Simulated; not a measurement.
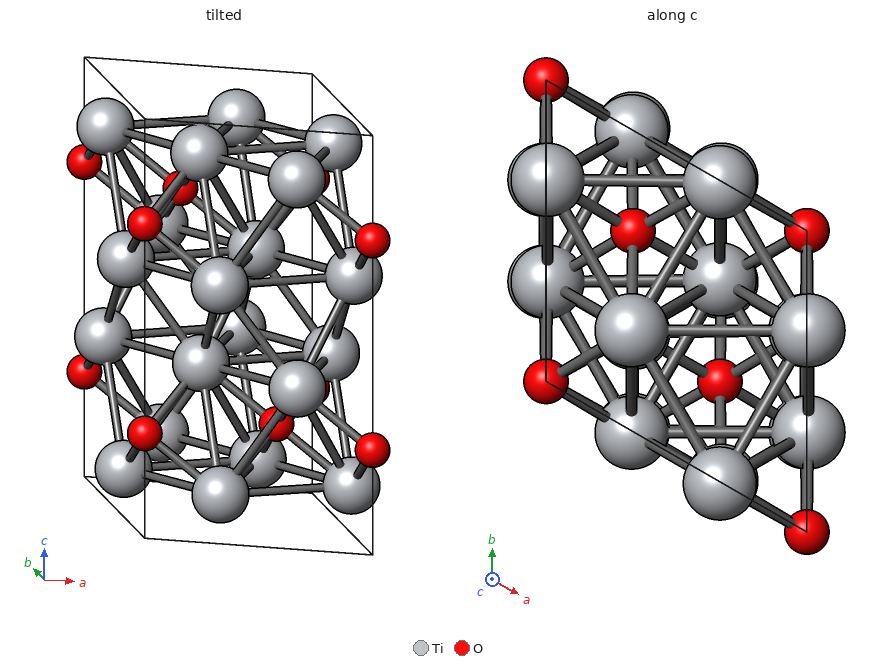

We look at a ball-and-stick model of the crystal slightly off an axis and along the c axis. The lines enclose the conventional unit cell; boundary atoms appear with their images. Cell: a = 5.137 Å, b = 5.137 Å, c = 9.483 Å, α = 90.00°, β = 90.00°, γ = 120.00°.

It has the composition Ti$_{3}$O. The lattice is primitive hexagonal and the space group P-31c (No. 163). Cell content 12 Ti, 4 O; Z = 4. The numbers of neighbours within bonding distance are Ti 14 and O 6.

The structure comes from a structure listed in the Materials Project. Earlier steps of the study may have refined or changed the cell and positions. It went into a calculation with the program.

Cost: the PBE single point behind this (16 atoms in its input) took 17 s (wall time) on one thread of Arm Neoverse V1, with a peak memory of 0.59 GiB. The host was shared with other jobs. The program was a development build.
